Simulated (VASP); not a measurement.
# A vacancy on the Si site in a supercell of SiC (Moissanite 3C), part 16 of 17

How easily does a vacancy on the Si site form in SiC (Moissanite 3C)? The host is relaxed first, then a supercell is run with and without the defect. The start is a cell from a database of measured crystal structures.

VASP 6.6.1, plane waves and PAW; the level of theory is named at each step.

So far. Step 23 (Perfect supercell, share of exact exchange, functional …): Energy at zero smearing: -656.21415 eV. Step 24 (Defect, share of exact exchange, functional HSE06 …): Energy at zero smearing: -634.28255 eV.

## (25) Perfect supercell, share of exact exchange, functional HSE06, share of exact exchange 0.4

This step: HSE06; plane waves and PAW (Si, C) (VASP 6.6.1).

System of this step: SiC (Moissanite 3C). The cell holds 72 atoms: 36 Si and 36 C. Its edges and angles: a = 9.292 Å, b = 9.292 Å, c = 12.389 Å, α = 60.0°, β = 60.0°, γ = 60.0°. It derives from SiC (Moissanite 3C).

File INCAR:

```
SYSTEM = SiC
PREC = Normal
ENCUT = 400
EDIFF = 1E-04
NELM = 100
ISMEAR = 0
SIGMA = 0.05
LREAL = Auto
ALGO = All
LHFCALC = .TRUE.
AEXX = 0.4
GGA = PE
HFSCREEN = 0.2
LASPH = .TRUE.
NBANDS = 194
PRECFOCK = Fast
LORBIT = 11
LWAVE = .FALSE.
LCHARG = .FALSE.
ISYM = 0
```

File POSCAR:

```
SiC
1.0
    0.0000000000      6.5701792017      6.5701792017
    6.5701792017      0.0000000000      6.5701792017
    8.7602389356      8.7602389356      0.0000000000
Si C
36 36
Direct
    0.0000000000      0.0000000000      0.0000000000
    0.0000000000      0.0000000000      0.2500000000
    0.0000000000      0.0000000000      0.5000000000
    0.0000000000      0.0000000000      0.7500000000
    0.0000000000      0.3333333333      0.0000000000
    0.0000000000      0.3333333333      0.2500000000
    0.0000000000      0.3333333333      0.5000000000
    0.0000000000      0.3333333333      0.7500000000
    0.0000000000      0.6666666667      0.0000000000
    0.0000000000      0.6666666667      0.2500000000
    0.0000000000      0.6666666667      0.5000000000
    0.0000000000      0.6666666667      0.7500000000
    0.3333333333      0.0000000000      0.0000000000
    0.3333333333      0.0000000000      0.2500000000
    0.3333333333      0.0000000000      0.5000000000
    0.3333333333      0.0000000000      0.7500000000
    0.3333333333      0.3333333333      0.0000000000
    0.3333333333      0.3333333333      0.2500000000
    0.3333333333      0.3333333333      0.5000000000
    0.3333333333      0.3333333333      0.7500000000
    0.3333333333      0.6666666667      0.0000000000
    0.3333333333      0.6666666667      0.2500000000
    0.3333333333      0.6666666667      0.5000000000
    0.3333333333      0.6666666667      0.7500000000
    0.6666666667      0.0000000000      0.0000000000
    0.6666666667      0.0000000000      0.2500000000
    0.6666666667      0.0000000000      0.5000000000
    0.6666666667      0.0000000000      0.7500000000
    0.6666666667      0.3333333333      0.0000000000
    0.6666666667      0.3333333333      0.2500000000
    0.6666666667      0.3333333333      0.5000000000
    0.6666666667      0.3333333333      0.7500000000
    0.6666666667      0.6666666667      0.0000000000
    0.6666666667      0.6666666667      0.2500000000
    0.6666666667      0.6666666667      0.5000000000
    0.6666666667      0.6666666667      0.7500000000
    0.2500000000      0.2500000000      0.1875000000
    0.2500000000      0.2500000000      0.4375000000
    0.2500000000      0.2500000000      0.6875000000
    0.2500000000      0.2500000000      0.9375000000
    0.2500000000      0.5833333333      0.1875000000
    0.2500000000      0.5833333333      0.4375000000
    0.2500000000      0.5833333333      0.6875000000
    0.2500000000      0.5833333333      0.9375000000
    0.2500000000      0.9166666667      0.1875000000
    0.2500000000      0.9166666667      0.4375000000
    0.2500000000      0.9166666667      0.6875000000
    0.2500000000      0.9166666667      0.9375000000
    0.5833333333      0.2500000000      0.1875000000
    0.5833333333      0.2500000000      0.4375000000
    0.5833333333      0.2500000000      0.6875000000
    0.5833333333      0.2500000000      0.9375000000
    0.5833333333      0.5833333333      0.1875000000
    0.5833333333      0.5833333333      0.4375000000
    0.5833333333      0.5833333333      0.6875000000
    0.5833333333      0.5833333333      0.9375000000
    0.5833333333      0.9166666667      0.1875000000
    0.5833333333      0.9166666667      0.4375000000
    0.5833333333      0.9166666667      0.6875000000
    0.5833333333      0.9166666667      0.9375000000
    0.9166666667      0.2500000000      0.1875000000
    0.9166666667      0.2500000000      0.4375000000
    0.9166666667      0.2500000000      0.6875000000
    0.9166666667      0.2500000000      0.9375000000
    0.9166666667      0.5833333333      0.1875000000
    0.9166666667      0.5833333333      0.4375000000
    0.9166666667      0.5833333333      0.6875000000
    0.9166666667      0.5833333333      0.9375000000
    0.9166666667      0.9166666667      0.1875000000
    0.9166666667      0.9166666667      0.4375000000
    0.9166666667      0.9166666667      0.6875000000
    0.9166666667      0.9166666667      0.9375000000
```

File KPOINTS:

```
Automatic mesh
0
Gamma
1 1 1
0 0 0
```

Potentials, in the order of the species: Si and C (PBE family, release 64).

The run is started by

```console
> export OMP_NUM_THREADS=5
> mpirun -np 1 vasp_gam
```

The log of the run:

```text
[... set-up lines as in an earlier step ...]
 entering main loop
       N       E                     dE             d eps       ncg     rms           ort
SDA:   1    -0.670993348824E+03   -0.67099E+03    0.00000E+00   194   0.526E+01   0.000E+00
 gam= 0.000 g(H,U,f)=  0.491E+01 0.343E+00 0.277E-11 ort(H,U,f) = 0.000E+00 0.000E+00 0.000E+00
 gam= 0.000 trial= 0.400  step=  1.0763 mean=  0.4000
CGA:   2    -0.673840281095E+03   -0.28469E+01   -0.28281E+01   194   0.570E+00   0.607E-01
 gam= 0.109 g(H,U,f)=  0.468E+00 0.102E+00 0.464E-15 ort(H,U,f) =-0.900E-01 0.151E+00 0.812E-15
 gam= 0.109 trial= 0.468  step=  0.9627 mean=  0.4676
CGA:   3    -0.674120521089E+03   -0.28024E+00   -0.27768E+00   194   0.100E+00   0.102E-01
 gam= 0.176 g(H,U,f)=  0.920E-01 0.825E-02 0.126E-15 ort(H,U,f) =-0.184E-01 0.286E-01 0.483E-15
 gam= 0.176 trial= 0.517  step=  0.8965 mean=  0.5171
CGA:   4    -0.674166243140E+03   -0.45722E-01   -0.45730E-01   194   0.183E-01  -0.798E-04
 gam= 0.183 g(H,U,f)=  0.168E-01 0.155E-02 0.947E-15 ort(H,U,f) =-0.558E-02 0.550E-02 0.479E-14
 gam= 0.183 trial= 0.555  step=  0.7940 mean=  0.5551
CGA:   5    -0.674173513872E+03   -0.72707E-02   -0.72731E-02   194   0.315E-02  -0.255E-04
 gam= 0.172 g(H,U,f)=  0.288E-02 0.275E-03 0.175E-18 ort(H,U,f) =-0.107E-02 0.105E-02 0.132E-17
 gam= 0.172 trial= 0.579  step=  0.7061 mean=  0.5790
CGA:   6    -0.674174626829E+03   -0.11130E-02   -0.11110E-02   194   0.398E-03   0.297E-04
 gam= 0.126 g(H,U,f)=  0.355E-03 0.432E-04 0.400E-21 ort(H,U,f) =-0.138E-03 0.168E-03 0.193E-19
 gam= 0.126 trial= 0.592  step=  0.8468 mean=  0.5917
CGA:   7    -0.674174799405E+03   -0.17258E-03   -0.17031E-03   194   0.684E-04   0.178E-04
 gam= 0.172 g(H,U,f)=  0.601E-04 0.831E-05 0.171E-20 ort(H,U,f) =-0.854E-05 0.263E-04-0.571E-20
 gam= 0.172 trial= 0.617  step=  0.7908 mean=  0.6172
CGA:   8    -0.674174828086E+03   -0.28681E-04   -0.28238E-04   194   0.122E-04   0.510E-05
 gam= 0.179 g(H,U,f)=  0.102E-04 0.201E-05 0.994E-21 ort(H,U,f) =-0.391E-06 0.549E-05 0.651E-21
 gam= 0.179 trial= 0.635  step=  0.7870 mean=  0.6345
 final diagonalization occupied
   1 F= -.67417483E+03 E0= -.67417483E+03  d E =-.375616E-17
```

Elapsed: 3 min, on 1 × NVIDIA H100 80GB HBM3, 81559 MiB with 1 MPI rank of AMD EPYC 7R13 (Zen 3), card shared with another run, shared host; peak memory 1.4 GiB.

Parts of OUTCAR (step 25):

```text
 POSITION                                       TOTAL-FORCE (eV/Angst)
 -----------------------------------------------------------------------------------
      0.00000      0.00000      0.00000        -0.038204     -0.037628      0.013960
      2.19006      2.19006      0.00000        -0.037926     -0.037447      0.013538
      4.38012      4.38012      0.00000        -0.037114     -0.036650      0.011778
      6.57018      6.57018      0.00000        -0.037385     -0.036831      0.012185
      2.19006      0.00000      2.19006        -0.038177     -0.038116      0.013788
      4.38012      2.19006      2.19006        -0.038141     -0.038075      0.013016
      6.57018      4.38012      2.19006        -0.036793     -0.036499      0.012289
      8.76024      6.57018      2.19006        -0.036858     -0.036577      0.013052
      4.38012      0.00000      4.38012        -0.038379     -0.038381      0.013299
      6.57018      2.19006      4.38012        -0.037826     -0.037628      0.013627
      8.76024      4.38012      4.38012        -0.036540     -0.036338      0.012680
     10.95030      6.57018      4.38012        -0.037118     -0.037062      0.012379
      0.00000      2.19006      2.19006        -0.038319     -0.038057      0.013410
      2.19006      4.38012      2.19006        -0.038207     -0.038014      0.012659
[...]
-----------------------------------------------------------------------------------
    total drift:                               -0.001032     -0.000981     -0.000680

  FREE ENERGIE OF THE ION-ELECTRON SYSTEM (eV)
  ---------------------------------------------------
  free  energy   TOTEN  =      -674.1748280864 eV

  energy  without entropy=     -674.1748280864  energy(sigma->0) =     -674.17482809

[... 2 parts as in an earlier step ...]

[... 1 further part left out ...]
[key lines of the parts left out:]
E-fermi :   7.2868
```

Energy at zero smearing: -674.17483 eV.

## (26) Side by side

Times are for 1 × NVIDIA H100 80GB HBM3, 81559 MiB with 1 MPI rank of AMD EPYC 7R13 (Zen 3), card shared with another run, shared host. The runs compared:

| no. | functional | share of exact exchange | electronic cycles | VBM (eV) | CBM (eV) | gap on the k-mesh (eV) | time | memory (GiB) |
| --- | --- | --- | --- | --- | --- | --- | --- | --- |
| 1 | PBE | 0 | 12 | 8.028 | 10.58 | 2.550 | 15 s | 1.8 |
| 2 | HSE06 | 0.1 | 6 | 7.777 | 10.73 | 2.957 | 2.1 min | 1.4 |
| 3 | HSE06 | 0.15 | 7 | 7.649 | 10.81 | 3.165 | 2.2 min | 1.4 |
| 4 | HSE06 | 0.2 | 7 | 7.519 | 10.89 | 3.374 | 2.4 min | 1.4 |
| 5 | HSE06 | 0.25 | 7 | 7.388 | 10.97 | 3.585 | 3.6 min | 1.4 |
| 6 | HSE06 | 0.3 | 7 | 7.255 | 11.05 | 3.799 | 2.8 min | 1.4 |
| 7 | HSE06 | 0.35 | 8 | 7.121 | 11.13 | 4.014 | 2.9 min | 1.4 |
| 8 | HSE06 | 0.4 | 8 | 6.985 | 11.22 | 4.231 | 3 min | 1.4 |

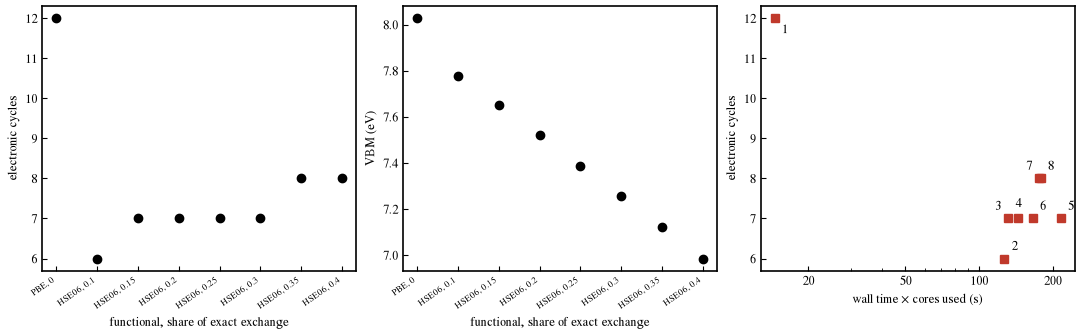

The series as plots; the last panel sets the first result against cost, with the runs numbered as in the table.

(Part 16 of 17 ends here.)

[Lines on the potential files, build, host, timing and source positions are cut from VASP's logs without a mark.]

[Logs are printed without paths, hosts, clocks, repeated set-up lines and the standing remarks that a program may print on its own settings, such as how far it seeks lower states.]

[Hosts, paths, dates, database ids (printed as entryN), source tags and the programs' standing remarks are cut or masked in the printed files.]

[Runs that stopped without an error message from VASP are left out.]

[In band tables of VASP the shares of atoms and orbitals are scaled to a sum of 1 inside the atoms' spheres.]
